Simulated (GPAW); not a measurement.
## Near-edge structure at the Sn K edge of SnPbS2 (R-3m)

What does one-electron theory with a core hole give for the Sn K edge of SnPbS2 (R-3m)?

Calculated with GPAW 26.7.0; X-ray absorption from dipole matrix elements to empty bands, plane-wave PAW LDA, without spin-orbit coupling.

## (1) The starting structure

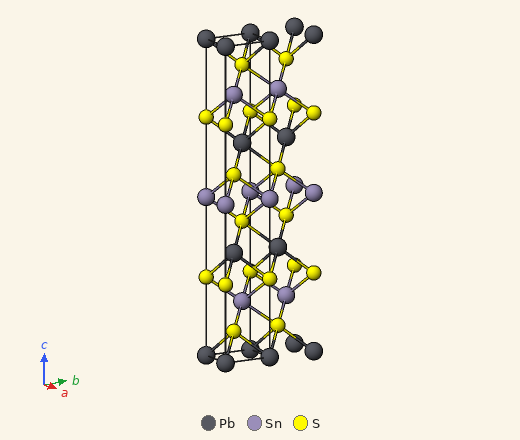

Start, viewed slightly off an axis; lead dark grey, tin purple, sulfur yellow. 1×2×1 cells are drawn. This picture shows the conventional cell, with its axes. Bonds to atoms that aren't drawn are left out. Some periodic images of atoms are drawn too.

## (2) Ground state of the crystal

A plain self-consistent run shows whether there is a gap, which decides the set-up of the core-hole run.

Contents of scf.py:

```python
import numpy as np
from ase import Atoms
from ase.parallel import parprint, paropen
from gpaw import GPAW, PW, FermiDirac, Mixer, MixerDif, setup_paths
from gpaw.test import gen
setup_paths.insert(0, '.')
gen('Sn', name='nch1s', xcname='LDA', corehole=(1, 0, 0), write_xml=True)
from gpaw.mpi import world
world.barrier()

atoms = Atoms('PbSnS2',
    cell=[[2.0964368, 1.21037835, 6.85332013],
     [-2.0964368, 1.21037835, 6.85332013],
     [0, -2.4207567, 6.85332013]],
    scaled_positions=[[0, 0, 0],
     [0.5, 0.5, 0.5],
     [0.752792, 0.752792, 0.752792],
     [0.247208, 0.247208, 0.247208]],
    pbc=True)
atoms.calc = calc = GPAW(legacy_gpaw=True, mode=PW(430, force_complex_dtype=True), xc='LDA', setups={1: 'nch1s'},
    kpts={'size': (7, 7, 7), 'gamma': True}, occupations=FermiDirac(0.05),
    charge=0, mixer=Mixer(0.1, 5, 50), maxiter=150,
    convergence={'density': 0.0001, 'eigenstates': 1e-6}, txt='scf.txt')
energy = atoms.get_potential_energy() + calc.get_reference_energy()
ef = calc.get_fermi_level()
out = dict(energy=energy, fermi=ef, forces=atoms.get_forces().tolist())
parprint(f'all-electron energy {energy:.4f} eV, Fermi level {ef:.4f} eV')
ev = np.array([[calc.get_eigenvalues(k, s) for k in range(len(calc.get_ibz_k_points()))] for s in range(calc.get_number_of_spins())])
out['homo'], out['lumo'], out['counts'] = ev[ev < ef].max(), ev[ev > ef].min(), sorted(set((ev < ef).sum((0, 2)).tolist()))
out['filled'] = (ev[:, 0] < ef).sum(1).tolist()
import json
with paropen('out.json', 'w') as f:
    json.dump(out, f)
```

The run is started by

```sh
$ OMP_NUM_THREADS=1 mpirun -n 2 gpaw python scf.py
```

Numbers of over 12 decimals in the logs are rounded to 6 here.

Log:

```text
Input parameters:
  convergence: {density: 0.0001,
                eigenstates: 1e-06}
  kpts: {gamma: True,
         size: (7, 7, 7)}
  maxiter: 150
  mixer: {backend: pulay,
          beta: 0.1,
          method: separate,
          nmaxold: 5,
          weight: 50}
  mode: {ecut: 430.0,
         force_complex_dtype: True,
         name: pw}
  occupations: {fixmagmom: False,
                name: fermi-dirac,
                width: 0.05}
  setups: {1: nch1s}

Initialize ...

[... PAW data sets ...]

Reference energy: -756485.688329  # eV

Spin-paired calculation

[... convergence settings ...]
Symmetries present (total): 4
  [... symmetry matrices ...]

343 k-points: 7 x 7 x 7 Monkhorst-Pack grid
100 k-points in the irreducible part of the Brillouin zone
       k-points in crystal coordinates                weights
   0:     0.00000000    0.00000000    0.00000000          1/343
   1:     0.00000000    0.00000000    0.14285714          2/343
   2:     0.00000000    0.00000000    0.28571429          2/343
   3:     0.00000000    0.00000000    0.42857143          2/343
   4:     0.14285714   -0.14285714    0.00000000          2/343
   5:     0.14285714   -0.14285714    0.14285714          4/343
   6:     0.14285714   -0.14285714    0.28571429          4/343
   7:     0.14285714   -0.14285714    0.42857143          4/343
   8:     0.14285714    0.00000000   -0.42857143          4/343
   9:     0.14285714    0.00000000   -0.28571429          4/343
          ...
  99:     0.42857143    0.42857143    0.42857143          2/343

Wave functions: Plane wave expansion
  Cutoff energy: 430.000 eV
  Number of coefficients (min, max): 2087, 2128
  Pulay-stress correction: 0.000000 eV/Ang^3 (de/decut=0.000000)
  Using FFTW library
  Wavefunction extrapolation:
    Improved wavefunction reuse through dual PAW basis

Occupation numbers: Fermi-Dirac:
  width: 0.0500  # eV

Eigensolver
   Davidson(niter=2)

Densities:
  Coarse grid: 35*35*35 grid
  Fine grid: 70*70*70 grid
  Total Charge: 0.000000

Density mixing:
  Method: separate
  Backend: pulay
  Linear mixing parameter: 0.1
  old densities: 5
  Width of damping distribution: 1.1
  Damping of long wavelength oscillations: 50

[... Hamiltonian set-up ...]
Number of atoms: 4
Number of atomic orbitals: 26
Number of bands in calculation: 26
Number of valence electrons: 40
Bands to converge: occupied

... initialized

Initializing position-dependent things.

Density initialized from atomic densities
Creating initial wave functions:
  26 bands from LCAO basis set

       S

       Sn

       S

       Pb

Atomic positions and initial magnetic moments

Positions:
   0 Pb     0.000000    0.000000    0.000000    ( 0.0000,  0.0000,  0.0000)
   1 Sn     0.000000    0.000000   10.279980    ( 0.0000,  0.0000,  0.0000)
   2 S     -0.000000    0.000000   15.477374    ( 0.0000,  0.0000,  0.0000)
   3 S     -0.000000   -0.000000    5.082587    ( 0.0000,  0.0000,  0.0000)

Unit cell:
           periodic     x           y           z      points  spacing
  1. axis:    yes    2.096437    1.210378    6.853320    35     0.1022
  2. axis:    yes   -2.096437    1.210378    6.853320    35     0.1022
  3. axis:    yes    0.000000   -2.420757    6.853320    35     0.1022

  Lengths:   7.268291   7.268291   7.268291
  Angles:   33.528688  33.528688  33.528688

Effective grid spacing dv^(1/3) = 0.1345

iter:   1   -20.973455
iter:   2   -20.648261   -1.21  -1.20
iter:   3   -20.287635   -1.65  -1.31
iter:   4   -20.272056   -2.32  -1.64
iter:   5   -20.264958   -3.80  -1.90
iter:   6   -20.263914c  -4.23  -2.44
iter:   7   -20.263832c  -5.04  -2.85
iter:   8   -20.263832c  -5.71  -3.10
iter:   9   -20.263828c  -6.00c -3.43
iter:  10   -20.263828c  -6.87c -3.89
iter:  11   -20.263826c  -6.86c -3.98
iter:  12   -20.263827c  -7.66c -4.09c

Converged after 12 iterations.

Dipole moment: (-0.000000, 0.000000, 0.000000) |e|*Ang

Energy contributions relative to reference atoms: (reference = -756485.688329)

Kinetic:        +18.036592
Potential:      -20.742254
External:        +0.000000
XC:             -17.677805
Entropy (-ST):   -0.000442
Local:           +0.119861
SIC:             +0.000000
--------------------------
Free energy:    -20.264047
Extrapolated:   -20.263827

Showing only first 2 kpts
 Kpt  Band  Eigenvalues  Occupancy
  0    18      3.65396    2.00000
  0    19      5.68179    1.44210
  0    20      5.78283    0.51042
  0    21      7.20398    0.00000

  1    18      3.96459    2.00000
  1    19      4.79621    2.00000
  1    20      6.60017    0.00000
  1    21      7.62832    0.00000

Fermi level: 5.72927

Gap: 0.101 eV
Transition (v -> c):
  (s=0, k=0, n=19, [0.00, 0.00, 0.00]) -> (s=0, k=0, n=20, [0.00, 0.00, 0.00])
No difference between direct/indirect transitions

Forces in eV/Ang:
  0 Pb    0.00000    0.00000    0.00000
  1 Sn    0.00000    0.00000    0.00000
  2 S     0.00000   -0.00000   -0.02823
  3 S     0.00000    0.00000    0.02823
Scalar-relativistic atomic LDA calculation for Sn (Tin, Z=50)
Core hole in 1s state (1s occupation: 2.0)
750 radial gridpoints.
|------------------------------------------------|
|------------------------------------------------|
[... the atom generator's iteration count ...]

Energy contributions:
-------------------------
Kinetic:    +6433.602378
XC:          -159.347132
Potential: -12443.201828
-------------------------
Total:      -6168.946582

state      eigenvalue         ekin         rmax
-----------------------------------------------
1s^2.0 : -1063.730537  1353.317949        0.019
2s^2.0 :  -160.675785   281.234255        0.106
2p^6.0 :  -144.457695   266.941499        0.085
3s^2.0 :   -30.987638    80.007389        0.308
3p^6.0 :   -25.667637    74.293258        0.301
3d^10.0:   -17.408854    67.551481        0.251
4s^2.0 :    -4.906972    21.601013        0.745
4p^6.0 :    -3.291998    18.274761        0.788
4d^10.0:    -0.952163    12.016196        0.887
5s^2.0 :    -0.396843     2.800661        2.004
5p^2.0 :    -0.142200     1.472983        2.539
-----------------------------------------------
(units: Bohr and Hartree)

Generating PAW setup
Kinetic energy of the core from tauc = 6485.771847213579
Cutoffs:
rc(s)=2.270
rc(p)=2.400
rc(d)=2.240
rc(vbar)=2.250
rc(comp)=2.260
rc(nct)=2.400

Kinetic energy of the core states: 6304.893134
Charge: 0.0
Core electrons: 36.0
Valence electrons: 14.0
Pseudo-core charge: 0.328396
Shape function alpha=1.958
Pseudo-electron charge 6.835440
state    eigenvalue         norm
--------------------------------
5s(2) :    -0.396843     1.152734
*s    :     0.603157
5p(2) :    -0.142200     1.024228
*p    :     0.857800
4d(10):    -0.952163     0.215312
*d    :     0.047837
--------------------------------

Diagonalizing with gridspacing h=0.050

state   all-electron     PAW
-------------------------------
5s:      -0.396843    -0.397377
5p:      -0.142200    -0.142842
4d:      -0.952163    -0.953074
*f:                    0.066259
-------------------------------
all-electron energy -756505.9522 eV, Fermi level 5.7293 eV
```

Elapsed: 91 s, on 2 MPI ranks of Arm Neoverse V2, shared host; peak memory 0.29 GiB; 3 min of CPU time.

The mesh shows a gap of only 0.10 eV, so the system is treated as a metal and the core electron is put at the Fermi level (neutral cell).

## (3) Reference energy of the supercell

The photon energy needs a difference of total energies, so the cell and mesh of the coming hole run are first run without a hole.

Changes to scf.py since step 2:

```diff
@@ -10,13 +10,21 @@
 
-atoms = Atoms('PbSnS2',
-    cell=[[2.0964368, 1.21037835, 6.85332013],
-     [-2.0964368, 1.21037835, 6.85332013],
-     [0, -2.4207567, 6.85332013]],
+atoms = Atoms('Pb3Sn3S6',
+    cell=[[0, 7.2622701, 0],
+     [6.28931039, 3.63113505, 0],
+     [-2.0964368, -1.21037835, -6.85332013]],
     scaled_positions=[[0, 0, 0],
-     [0.5, 0.5, 0.5],
-     [0.752792, 0.752792, 0.752792],
-     [0.247208, 0.247208, 0.247208]],
+     [0.33333333, 0.33333333, 0],
+     [0.66666667, 0.66666667, 0],
+     [0, 0.5, 0.5],
+     [0.33333333, 0.83333333, 0.5],
+     [0.66666667, 0.16666667, 0.5],
+     [0, 0.247208, 0.741624],
+     [0.33333333, 0.58054133, 0.741624],
+     [0.66666667, 0.91387467, 0.741624],
+     [0, 0.752792, 0.258376],
+     [0.33333333, 0.08612533, 0.258376],
+     [0.66666667, 0.41945867, 0.258376]],
     pbc=True)
-atoms.calc = calc = GPAW(legacy_gpaw=True, mode=PW(430, force_complex_dtype=True), xc='LDA', setups={1: 'nch1s'},
-    kpts={'size': (7, 7, 7), 'gamma': True}, occupations=FermiDirac(0.05),
+atoms.calc = calc = GPAW(legacy_gpaw=True, mode=PW(430, force_complex_dtype=True), xc='LDA', setups={3: 'nch1s'},
+    kpts={'size': (3, 3, 3), 'gamma': True}, occupations=FermiDirac(0.1),
     charge=0, mixer=Mixer(0.1, 5, 50), maxiter=150,
```

Log:

```text
Input parameters:
  convergence: {density: 0.0001,
                eigenstates: 1e-06}
  kpts: {gamma: True,
         size: (3, 3, 3)}
  maxiter: 150
  mixer: {backend: pulay,
          beta: 0.1,
          method: separate,
          nmaxold: 5,
          weight: 50}
  mode: {ecut: 430.0,
         force_complex_dtype: True,
         name: pw}
  occupations: {fixmagmom: False,
                name: fermi-dirac,
[...]
*s    :     0.603157
5p(2) :    -0.142200     1.024228
*p    :     0.857800
4d(10):    -0.952163     0.215312
*d    :     0.047837
--------------------------------

Diagonalizing with gridspacing h=0.050

state   all-electron     PAW
-------------------------------
5s:      -0.396843    -0.397377
5p:      -0.142200    -0.142842
4d:      -0.952163    -0.953074
*f:                    0.066259
-------------------------------
all-electron energy -2269517.8656 eV, Fermi level 5.7301 eV
[key lines of the parts left out:]
Converged after 12 iterations.
Dipole moment: (-0.000000, 0.000000, -0.000000) |e|*Ang
Free energy:    -60.807738
Fermi level: 5.73013
```

Elapsed: 65 s, on 2 MPI ranks; peak memory 0.36 GiB.

Reference energy: -2269517.866 eV with the cores included.

(Part 1 of 2 ends here.)

[Banner, clock and machine lines of the logs are left out without a mark of their own.]

[Logs are printed without paths, hosts, clocks, repeated set-up lines and the standing remarks that a program may print on its own settings, such as how far it seeks lower states.]

[Hosts, paths, dates, database ids (printed as entryN), source tags and the programs' standing remarks are cut or masked in the printed files.]

[Lists of maxima count a maximum above −3 eV only where it reaches 4 % of the highest in the window and stands out from its surroundings by 2 % of it (1.5 % where it reaches 55 %); shoulders and weaker maxima are passed over, and of the rest the first, up to two pre-edge ones and the few strongest are named.]
